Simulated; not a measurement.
## Geometry relaxation, with input and output: GaPH2 (part 1 of 3)

System: GaPH2 (32 atoms in the cell).
Method: DFT PBE, scalar-relativistic, plane waves, PAW, no spin polarisation.

The structure derives from an entry of the Crystallography Open Database. It belongs to a series of runs on one base structure; here: wire along [0 0 1], 16 atoms a period, capped with H. Figures and captions count atoms from 1; the log counts them from 0 in places.

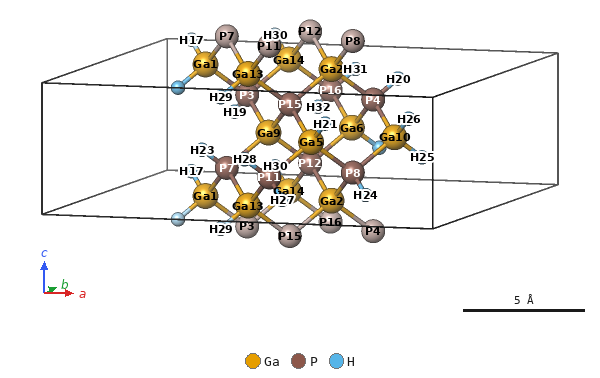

*The input geometry (ball-and-stick view of the cell of the calculation, with the vacuum cut short, seen slightly off an axis; neighbours outside the cell are drawn fainter; atoms are numbered from 1 in the order of the input). An atom can appear more than once, as a periodic image.*

Input:
```yaml
crystal:
  lattice:
    - [19.1, 0.0, 0.0]
    - [0.0, 19.2, 0.0]
    - [0.0, 0.0, 5.5050736298]
  atoms:
    - { symbol: Ga, position: [0.2838321873, 0.5, 0.0] }
    - { symbol: Ga, position: [0.5720559376, 0.5, 0.0] }
    - { symbol: P, position: [0.3558881249, 0.5716806462, 0.75] }
    - { symbol: P, position: [0.6441118751, 0.5716806462, 0.75] }
    - { symbol: Ga, position: [0.5720559376, 0.3566387076, 0.5] }
    - { symbol: Ga, position: [0.5720559376, 0.6433612924, 0.5] }
    - { symbol: P, position: [0.3558881249, 0.4283193538, 0.25] }
    - { symbol: P, position: [0.6441118751, 0.4283193538, 0.25] }
    - { symbol: Ga, position: [0.4279440624, 0.5, 0.5] }
    - { symbol: Ga, position: [0.7161678127, 0.5, 0.5] }
    - { symbol: P, position: [0.5, 0.2849580613, 0.25] }
    - { symbol: P, position: [0.5, 0.5716806462, 0.25] }
    - { symbol: Ga, position: [0.4279440624, 0.3566387076, 0.0] }
    - { symbol: Ga, position: [0.4279440624, 0.6433612924, 0.0] }
    - { symbol: P, position: [0.5, 0.4283193538, 0.75] }
    - { symbol: P, position: [0.5, 0.7150419387, 0.75] }
    - { symbol: H, position: [0.2363745997, 0.5472104126, 0.1646553677] }
    - { symbol: H, position: [0.2363745997, 0.4527895874, 0.8353446323] }
    - { symbol: H, position: [0.3129647017, 0.6143805099, 0.6010760369] }
    - { symbol: H, position: [0.6870352983, 0.6143805099, 0.8989239631] }
    - { symbol: H, position: [0.6195135251, 0.3094282949, 0.6646553677] }
    - { symbol: H, position: [0.6195135251, 0.6905717051, 0.3353446323] }
    - { symbol: H, position: [0.3129647017, 0.3856194901, 0.3989239631] }
    - { symbol: H, position: [0.6870352983, 0.3856194901, 0.1010760369] }
    - { symbol: H, position: [0.7636254003, 0.5472104126, 0.3353446323] }
    - { symbol: H, position: [0.7636254003, 0.4527895874, 0.6646553677] }
    - { symbol: H, position: [0.5429234232, 0.2422581977, 0.1010760369] }
    - { symbol: H, position: [0.4570765768, 0.2422581977, 0.3989239631] }
    - { symbol: H, position: [0.3804864749, 0.3094282949, 0.8353446323] }
    - { symbol: H, position: [0.3804864749, 0.6905717051, 0.1646553677] }
    - { symbol: H, position: [0.5429234232, 0.7577418023, 0.8989239631] }
    - { symbol: H, position: [0.4570765768, 0.7577418023, 0.6010760369] }
basis:
  ecutwfc: 420
kpoints:
  mp_grid: { grid: [1, 1, 6] }
hamiltonian:
  xc: pbe
scf:
  occupations: { method: gaussian, width: 0.05 }
output:
  forces: true
  stress: true
  eigenvalues: true
  populations: true
  write_density: true
  write_potential: true
  elf: true
  volumetric_format: npy
relax:
  adjacent_minimum: "off"
  f_tol: 0.02
  max_steps: 45
  cell: { fix: [a, b, alpha, beta, gamma], stress_tol: 0.03 }
```

Launched with:
```bash
dft run input.yaml --threads 4 --pin off --max-ram 11264MiB --backend cpu --events-out ev --progress --plain --runs-dir out
```

The program's output:
```
Engine: dft, x86_64-unknown-linux-gnu
Pseudopotentials: kind: paw
Pseudopotential: Ga, paw, valence charge 13, recommended cutoff 420 eV (normal), Ga.paw
Pseudopotential: P, paw, valence charge 5, recommended cutoff 420 eV (normal), P.paw
Pseudopotential: H, paw, valence charge 1, recommended cutoff 420 eV (normal), H.paw
Functional definition: PBE
  parameter kappa = 0.804
  parameter beta = 0.06672455060314922
  exchange = pbe_x(kappa = kappa, mu = beta*pi^2/3)
  correlation = pbe_c(beta = beta)
Crystal: 32 atoms, lattice volume = 2018.821 Å³
Basis set: ecut = 420 eV, 39405 PW (Γ), exchange–correlation on 256×270×80 points (8 copies of the dense FFT grid, shifted against one another)
Bands: 112, of which v1, the nominal top of the filled ones, is band 80 counted from 1 (79 counted from 0)
Symmetry: 4 space group operations
Space group: P2221 (ITA 17), of the structure as read, at distance tolerance 1.3e-4 Å
k-points: 4 of 6
Non-local potential: Ga, projectors of the file, l = 0: 2, l = 1: 2, l = 2: 3, l = 3: 1
Non-local potential: P, projectors of the file, l = 0: 2, l = 1: 2, l = 2: 2
Non-local potential: H, projectors of the file, l = 0: 2, l = 1: 1
PAW form: soft (Blöchl's): semilocal exchange-correlation on the pseudo side does not see the compensation charge
PAW one-centre angular grid: Ga, 590 points (default); XC on 64 Gauss nodes
PAW one-centre angular grid: P, 110 points (default); XC on 64 Gauss nodes
PAW one-centre angular grid: H, 110 points (default); XC on 64 Gauss nodes
Initial density: superposition of atomic densities (neutral atoms: chi_scale 0, normalization atom), corrected by the library's trained network
Initial wavefunctions: pseudopotential atomic-orbital guess
Functional: x = pbe(κ = 0.804, μ = 0.2195149727645171), c = pbe(β = 0.06672455060314922)
SCF iter   1: F=—  HF=-36565.992327 eV  |F-HF|=—  |Δ(HF+E_count)|=         —  Δρ=1.68e-3  dr2=2.37e-1  ethr=1.77e-3  ⟨swp⟩=10.2  Hψ=2602  notcnv=0  defer=18
preconditioner: auto → Resta (q_TF=auto, 1.788 Å⁻¹)  ε∞=1.6  [insulator: Δε(μ)=3.517 eV  Ē_g=13.864 eV  σ=0.050 eV  W_gap=1.00  n_scr=210 (ndim 8)  ℏωp=10.5 eV  f_vac=0.717  D(μ)=0.00/eV (n_scr^D=0)  ε∞_Penn≈1.6  vacuum switching on, ρ_ref=1.4e-2 e/Å³]
SCF iter   2: F=—  HF=-36565.944226 eV  |F-HF|=—  |Δ(HF+E_count)|=   4.81e-2  Δρ=8.76e-4  dr2=4.26e-2  ethr=1.48e-4  ⟨swp⟩=4.0  Hψ=808  notcnv=0  defer=101
SCF iter   3: F=—  HF=-36565.940149 eV  |F-HF|=—  |Δ(HF+E_count)|=   4.08e-3  Δρ=3.70e-4  dr2=3.62e-3  ethr=2.66e-5  ⟨swp⟩=2.2  Hψ=490  notcnv=0  defer=101
SCF iter   4: F=—  HF=-36565.943386 eV  |F-HF|=—  |Δ(HF+E_count)|=   3.24e-3  Δρ=1.44e-4  dr2=9.70e-4  ethr=2.26e-6  ⟨swp⟩=3.0  Hψ=768  notcnv=0  defer=101
SCF iter   5: F=—  HF=-36565.943865 eV  |F-HF|=—  |Δ(HF+E_count)|=   4.79e-4  Δρ=5.20e-5  dr2=8.15e-5  ethr=6.06e-7  ⟨swp⟩=2.2  Hψ=667  notcnv=0  defer=101
SCF iter   6: F=—  HF=-36565.943818 eV  |F-HF|=—  |Δ(HF+E_count)|=   4.63e-5  Δρ=1.74e-5  dr2=5.76e-6  ethr=5.09e-8  ⟨swp⟩=3.0  Hψ=800  notcnv=0  defer=101
SCF iter   7: F=—  HF=-36565.943827 eV  |F-HF|=—  |Δ(HF+E_count)|=   8.28e-6  Δρ=6.59e-6  dr2=1.01e-6  ethr=3.60e-9  ⟨swp⟩=2.0  Hψ=639  notcnv=0  defer=101
SCF iter   8: F=-36565.943828 eV  HF=-36565.943828 eV  |F-HF|=3.01e-7  |Δ(HF+E_count)|=   1.04e-6  Δρ=1.91e-6  dr2=7.28e-8  ethr=6.25e-11  ⟨swp⟩=25.5  Hψ=4901  notcnv=0
SCF 1 converged in 8 iterations: F = -36565.943828 eV  dr2 = 7.28e-8
  greatest PAW one-centre occupation: 0.994 electrons in one spin orbital (limit 2), on the Ga atom at site 5 (counted from 0), in its partial waves of l = 2
relax step   1: F+E_penalty+E_count = -36565.94382811 eV  Δ(F+E_penalty+E_count) = +0.000e0 eV  max|allowed force component| = 1.062e0 eV/Å  Δτ_max = 0.0000 Å  P = -0.007 GPa  Ω = 2018.821 Å³  fix = [a, b, alpha, beta, gamma]  reactions: a +0.005, b -0.031 GPa  (8 SCF iters, dr2 threshold 1.00e-7 eV, accepted)
Crystal: 32 atoms, lattice volume = 2019.801 Å³
Basis set: ecut = 420 eV, 39413 PW (Γ), exchange–correlation on 256×270×80 points (8 copies of the dense FFT grid, shifted against one another)
Initial density: handed on by an earlier stage of this run
Initial wavefunctions: those handed on with the density
iter 1 solved again at ethr=8.38e-4 eV; its pass at ethr=3.10e-3 eV (dr2=1.34e0 eV) is discarded
SCF iter   1: F=—  HF=-36566.882598 eV  |F-HF|=—  |Δ(HF+E_count)|=         —  Δρ=1.01e-2  dr2=1.35e0  ethr=8.38e-4  ⟨swp⟩=4.5  Hψ=2484  notcnv=0  defer=4
preconditioner: auto → Resta (q_TF=auto, 1.788 Å⁻¹)  ε∞=1.6  [insulator: Δε(μ)=3.468 eV  Ē_g=13.851 eV  σ=0.050 eV  W_gap=1.00  n_scr=210 (ndim 8)  ℏωp=10.5 eV  f_vac=0.717  D(μ)=0.00/eV (n_scr^D=0)  ε∞_Penn≈1.6  vacuum switching on, ρ_ref=1.4e-2 e/Å³]
SCF iter   2: F=—  HF=-36566.617099 eV  |F-HF|=—  |Δ(HF+E_count)|=   2.65e-1  Δρ=4.78e-3  dr2=2.49e-1  ethr=8.38e-4  ⟨swp⟩=5.8  Hψ=915  notcnv=0
SCF iter   3: F=—  HF=-36566.618657 eV  |F-HF|=—  |Δ(HF+E_count)|=   1.56e-3  Δρ=1.49e-3  dr2=1.42e-1  ethr=1.56e-4  ⟨swp⟩=4.0  Hψ=747  notcnv=0  defer=103
SCF iter   4: F=—  HF=-36566.592309 eV  |F-HF|=—  |Δ(HF+E_count)|=   2.63e-2  Δρ=4.32e-4  dr2=3.41e-3  ethr=8.85e-5  ⟨swp⟩=3.0  Hψ=490  notcnv=0  defer=103
SCF iter   5: F=—  HF=-36566.592694 eV  |F-HF|=—  |Δ(HF+E_count)|=   3.85e-4  Δρ=1.23e-4  dr2=2.81e-4  ethr=2.13e-6  ⟨swp⟩=2.2  Hψ=666  notcnv=0  defer=103
SCF iter   6: F=—  HF=-36566.592514 eV  |F-HF|=—  |Δ(HF+E_count)|=   1.80e-4  Δρ=3.75e-5  dr2=2.84e-5  ethr=1.76e-7  ⟨swp⟩=2.0  Hψ=768  notcnv=0  defer=103
iter 7 did not close the SCF: its close was put off until two iterations running show no level that it waits for move by more than its bar (scf_convergence_deferred on its scf_iter line)
SCF iter   7: F=-36566.592519 eV  HF=-36566.592519 eV  |F-HF|=5.12e-7  |Δ(HF+E_count)|=   5.02e-6  Δρ=1.15e-5  dr2=2.37e-6  ethr=2.00e-9  ⟨swp⟩=24.2  Hψ=5167  notcnv=0
iter 8 did not close the SCF: its close was put off until two iterations running show no level that it waits for move by more than its bar (scf_convergence_deferred on its scf_iter line)
SCF iter   8: F=-36566.592520 eV  HF=-36566.592520 eV  |F-HF|=1.19e-7  |Δ(HF+E_count)|=   1.27e-6  Δρ=3.48e-6  dr2=2.96e-7  ethr=1.48e-9  ⟨swp⟩=12.2  Hψ=3458  notcnv=0
SCF iter   9: F=-36566.592520 eV  HF=-36566.592520 eV  |F-HF|=5.97e-9  |Δ(HF+E_count)|=   6.29e-8  Δρ=9.76e-7  dr2=1.80e-8  ethr=1.85e-10  ⟨swp⟩=11.5  Hψ=3108  notcnv=0
SCF 2 converged in 9 iterations: F = -36566.592520 eV  dr2 = 1.80e-8
[... from here on the iterations of each SCF are left out, up to the last one ...]
relax step   2: F+E_penalty+E_count = -36566.59251988 eV  Δ(F+E_penalty+E_count) = -6.487e-1 eV  max|allowed force component| = 3.448e-1 eV/Å  Δτ_max = 0.1943 Å  P = -0.061 GPa  Ω = 2019.801 Å³  energy of the carried Pulay correction = -1.315e-4 eV  fix = [a, b, alpha, beta, gamma]  reactions: a -0.103, b -0.025 GPa  (9 SCF iters, dr2 threshold 3.20e-6 eV, accepted)
Crystal: 32 atoms, lattice volume = 2021.623 Å³
Basis set: ecut = 420 eV, 39493 PW (Γ), exchange–correlation on 256×270×80 points (8 copies of the dense FFT grid, shifted against one another)
preconditioner: auto → Resta (q_TF=auto, 1.788 Å⁻¹)  ε∞=1.6  [insulator: Δε(μ)=3.496 eV  Ē_g=13.934 eV  σ=0.050 eV  W_gap=1.00  n_scr=210 (ndim 8)  ℏωp=10.4 eV  f_vac=0.715  D(μ)=0.00/eV (n_scr^D=0)  ε∞_Penn≈1.6  vacuum switching on, ρ_ref=1.4e-2 e/Å³]
SCF 3 converged in 9 iterations: F = -36566.691132 eV  dr2 = 1.64e-9
relax step   3: F+E_penalty+E_count = -36566.69113239 eV  Δ(F+E_penalty+E_count) = -9.861e-2 eV  max|allowed force component| = 1.513e-1 eV/Å  Δτ_max = 0.0852 Å  P = -0.011 GPa  Ω = 2021.623 Å³  energy of the carried Pulay correction = -3.758e-4 eV  fix = [a, b, alpha, beta, gamma]  reactions: a +0.024, b -0.040 GPa  (9 SCF iters, dr2 threshold 3.20e-6 eV, accepted)
Crystal: 32 atoms, lattice volume = 2022.427 Å³
preconditioner: auto → Resta (q_TF=auto, 1.788 Å⁻¹)  ε∞=1.6  [insulator: Δε(μ)=3.544 eV  Ē_g=13.927 eV  σ=0.050 eV  W_gap=1.00  n_scr=210 (ndim 8)  ℏωp=10.4 eV  f_vac=0.716  D(μ)=0.00/eV (n_scr^D=0)  ε∞_Penn≈1.6  vacuum switching on, ρ_ref=1.4e-2 e/Å³]
SCF 4 converged in 6 iterations: F = -36566.699972 eV  dr2 = 3.21e-7
relax step   4: F+E_penalty+E_count = -36566.69997237 eV  Δ(F+E_penalty+E_count) = -8.840e-3 eV  max|allowed force component| = 3.166e-2 eV/Å  Δτ_max = 0.0231 Å  P = +0.000 GPa  Ω = 2022.427 Å³  energy of the carried Pulay correction = -4.835e-4 eV  fix = [a, b, alpha, beta, gamma]  reactions: a +0.003, b -0.006 GPa  (6 SCF iters, dr2 threshold 1.43e-6 eV, accepted)
Crystal: 32 atoms, lattice volume = 2024.619 Å³
Basis set: ecut = 420 eV, 39525 PW (Γ), exchange–correlation on 256×270×80 points (8 copies of the dense FFT grid, shifted against one another)
preconditioner: auto → Resta (q_TF=auto, 1.787 Å⁻¹)  ε∞=1.6  [insulator: Δε(μ)=3.544 eV  Ē_g=13.926 eV  σ=0.050 eV  W_gap=1.00  n_scr=210 (ndim 8)  ℏωp=10.4 eV  f_vac=0.716  D(μ)=0.00/eV (n_scr^D=0)  ε∞_Penn≈1.6  vacuum switching on, ρ_ref=1.4e-2 e/Å³]
SCF 5 converged in 7 iterations: F = -36566.701403 eV  dr2 = 2.45e-8
relax step   5: F+E_penalty+E_count = -36566.70140280 eV  Δ(F+E_penalty+E_count) = -1.430e-3 eV  max|allowed force component| = 5.912e-2 eV/Å  Δτ_max = 0.0276 Å  P = +0.011 GPa  Ω = 2024.619 Å³  energy of the carried Pulay correction = -7.770e-4 eV  fix = [a, b, alpha, beta, gamma]  reactions: a +0.017, b +0.004 GPa  (7 SCF iters, dr2 threshold 6.27e-8 eV, accepted)
Crystal: 32 atoms, lattice volume = 2024.714 Å³
preconditioner: auto → Resta (q_TF=auto, 1.787 Å⁻¹)  ε∞=1.6  [insulator: Δε(μ)=3.547 eV  Ē_g=13.928 eV  σ=0.050 eV  W_gap=1.00  n_scr=210 (ndim 8)  ℏωp=10.4 eV  f_vac=0.716  D(μ)=0.00/eV (n_scr^D=0)  ε∞_Penn≈1.6  vacuum switching on, ρ_ref=1.4e-2 e/Å³]
SCF 6 converged in 6 iterations: F = -36566.703224 eV  dr2 = 4.73e-8
relax step   6: F+E_penalty+E_count = -36566.70322391 eV  Δ(F+E_penalty+E_count) = -1.821e-3 eV  max|allowed force component| = 8.593e-3 eV/Å  Δτ_max = 0.0124 Å  P = -0.001 GPa  Ω = 2024.714 Å³  energy of the carried Pulay correction = -7.896e-4 eV  fix = [a, b, alpha, beta, gamma]  reactions: a -0.001, b -0.000 GPa  (6 SCF iters, dr2 threshold 2.18e-7 eV, accepted)
Initial wavefunctions: pseudopotential atomic-orbital guess (no wavefunctions were taken with the density)
iter 1 solved again at ethr=1.43e-6 eV; its pass at ethr=3.10e-3 eV (dr2=2.29e-3 eV) is discarded
SCF iter   1: F=—  HF=-36566.695589 eV  |F-HF|=—  |Δ(HF+E_count)|=         —  Δρ=5.49e-5  dr2=1.40e-6  ethr=1.43e-6  ⟨swp⟩=6.8  Hψ=3867  notcnv=0
eigensolver tolerance schedule: the retry pair's looser diagonalisation over-reported the residual by 1638.79 of it (diagonalisation noise at 3.12 of the residual, at the tolerance the schedule requests for it); recorded, not acted on — ethr = c·dr2/N_el stays at c = 1.0e-1
preconditioner: auto → Resta (q_TF=auto, 1.787 Å⁻¹)  ε∞=1.6  [insulator: Δε(μ)=3.548 eV  Ē_g=13.913 eV  σ=0.050 eV  W_gap=1.00  n_scr=210 (ndim 8)  ℏωp=10.4 eV  f_vac=0.716  D(μ)=0.00/eV (n_scr^D=0)  ε∞_Penn≈1.6  vacuum switching on, ρ_ref=1.4e-2 e/Å³]
SCF iter   2: F=—  HF=-36566.700939 eV  |F-HF|=—  |Δ(HF+E_count)|=   5.35e-3  Δρ=2.75e-5  dr2=3.58e-7  ethr=8.73e-10  ⟨swp⟩=3.2  Hψ=1107  notcnv=0
SCF iter   3: F=—  HF=-36566.703988 eV  |F-HF|=—  |Δ(HF+E_count)|=   3.05e-3  Δρ=2.90e-6  dr2=2.08e-7  ethr=2.24e-10  ⟨swp⟩=4.8  Hψ=1095  notcnv=0
SCF iter   4: F=—  HF=-36566.704069 eV  |F-HF|=—  |Δ(HF+E_count)|=   8.04e-5  Δρ=6.01e-7  dr2=1.10e-8  ethr=1.30e-10  ⟨swp⟩=3.0  Hψ=868  notcnv=0  defer=1
SCF iter   5: F=—  HF=-36566.704075 eV  |F-HF|=—  |Δ(HF+E_count)|=   5.90e-6  Δρ=2.67e-7  dr2=2.23e-9  ethr=6.88e-12  ⟨swp⟩=3.0  Hψ=818  notcnv=0  defer=1
SCF iter   6: F=—  HF=-36566.704077 eV  |F-HF|=—  |Δ(HF+E_count)|=   2.00e-6  Δρ=1.56e-7  dr2=6.68e-10  ethr=1.40e-12  ⟨swp⟩=2.0  Hψ=690  notcnv=0  defer=1
iter 7 met the thresholds in force, and the SCF goes on: an eigenvalue changes by 3.80 meV, over its tolerance of 1.01 meV (output.eigenvalues, Limitations)
SCF iter   7: F=-36566.704077 eV  HF=-36566.704077 eV  |F-HF|=7.77e-8  |Δ(HF+E_count)|=   2.51e-7  Δρ=5.67e-8  dr2=4.98e-11  ethr=1.00e-12  ⟨swp⟩=17.2  Hψ=3636  notcnv=0
iter 8 met the thresholds in force, and the SCF goes on: an eigenvalue changes by 2.51 meV, over its tolerance of 1.01 meV (output.eigenvalues, Limitations)
SCF iter   8: F=-36566.704077 eV  HF=-36566.704077 eV  |F-HF|=1.08e-8  |Δ(HF+E_count)|=   6.71e-8  Δρ=2.39e-8  dr2=1.07e-11  ethr=1.00e-12  ⟨swp⟩=9.5  Hψ=2269  notcnv=0
Mixer restart at iter 8: flushing history
SCF iter   9: F=-36566.704077 eV  HF=-36566.704077 eV  |F-HF|=5.82e-11  |Δ(HF+E_count)|=   1.08e-8  Δρ=1.69e-8  dr2=1.96e-11  ethr=1.00e-12  ⟨swp⟩=8.5  Hψ=2135  notcnv=0
SCF 7 converged in 9 iterations: F = -36566.704077 eV  dr2 = 1.96e-11
relax step   7: F+E_penalty+E_count = -36566.70407692 eV  Δ(F+E_penalty+E_count) = -8.530e-4 eV  max|allowed force component| = 8.562e-3 eV/Å  Δτ_max = 0.0000 Å  P = -0.001 GPa  Ω = 2024.714 Å³  fix = [a, b, alpha, beta, gamma]  reactions: a -0.001, b -0.001 GPa  stress off target by 1.40e-3 GPa on what of the cell is left free  SCF on the basis re-selected at this cell (its energy is not comparable with the rows above)  (9 SCF iters)
```

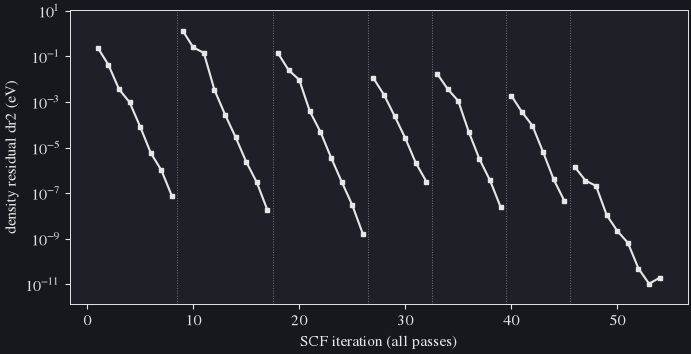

*Convergence of the self-consistent field: density residual dr2 against the SCF iteration. The dotted lines part the SCF passes of the relaxation: geometry steps, rejected trials and re-solves on a re-selected basis.*

The 7 passes take 6 to 9 iterations each, 54 in all.

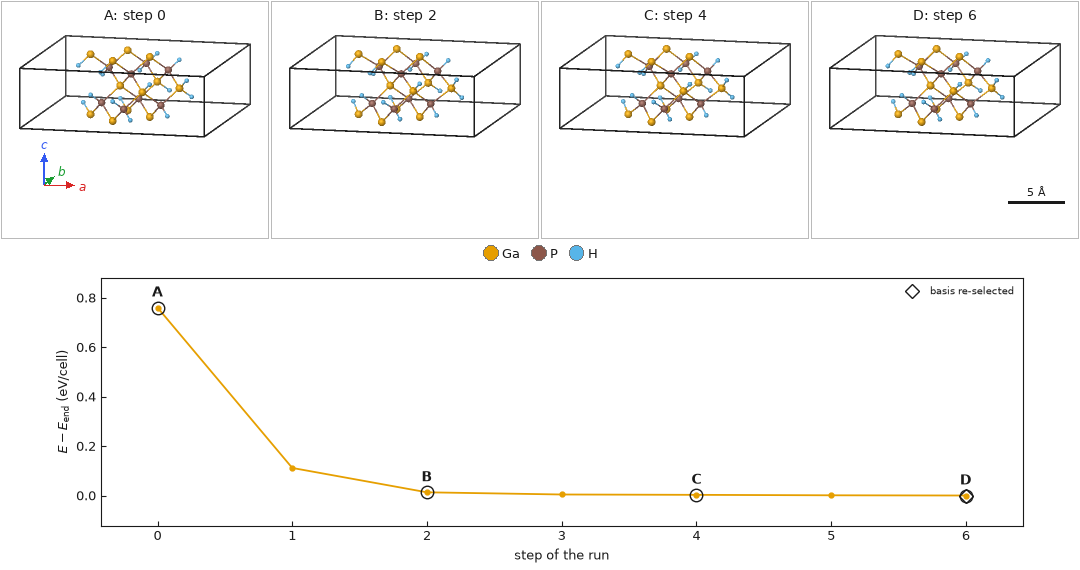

*Frames of the relaxation (ball-and-stick view of the cell of the calculation, with the vacuum cut short, seen slightly off an axis) above the curves, on which the letters mark them (the first geometry is step 0 here and step 1 in the log).*

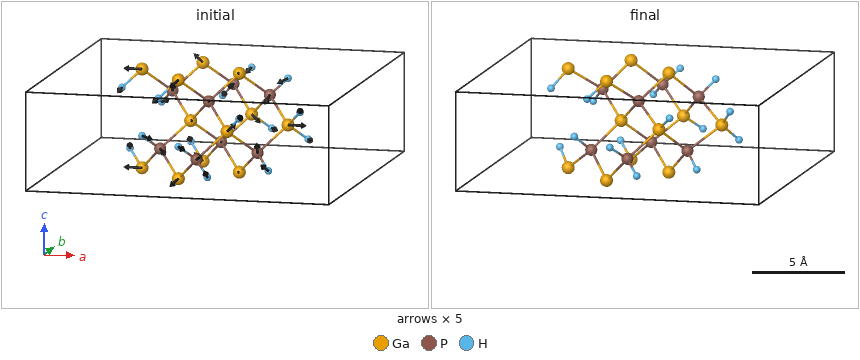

*Before (left) and after (right) the relaxation, at one scale (ball-and-stick view of the cell of the calculation, with the vacuum cut short, seen slightly off an axis). The black arrows give the displacements (without the part carried along by the change of the cell), magnified 5 times.*

Over 5 geometry steps the energy falls by 0.759 eV per cell of the calculation. Largest force component: 1.1 eV/Å at the start, 0.0086 eV/Å at the end. The largest moves relative to the cell, 0.21 Å, are those of Ga1 and Ga10. By element the largest moves are Ga 0.21 Å, P 0.19 Å, H 0.14 Å. Along the periodic axis the drawn cell goes c 5.505 → 5.521 Å (+0.3 %). Among the contacts that change: Ga1–P3 2.384 → 2.429 Å, Ga14–P16 2.384 → 2.412 Å, Ga5–P8 2.384 → 2.371 Å, Ga10–H25 1.570 → 1.562 Å. Among the angles that change: H25–Ga10–H26 109.5° → 125.0°, P4–Ga10–P8 109.5° → 96.1°, H27–P11–H28 109.5° → 98.3°. A last SCF at the same geometry on a re-selected plane-wave basis shifts the energy by −0.9 meV per cell of the calculation. (Atoms are counted from 1 in the order of the input.)

Time and hardware: the PBE cell relaxation behind this (32 atoms in its input) took 5.6 min of wall time on 4 threads of Intel Xeon Platinum 8488C (Sapphire Rapids), with a peak memory of 3.8 GiB. The host was shared, so the time is rough. The program was a development build.
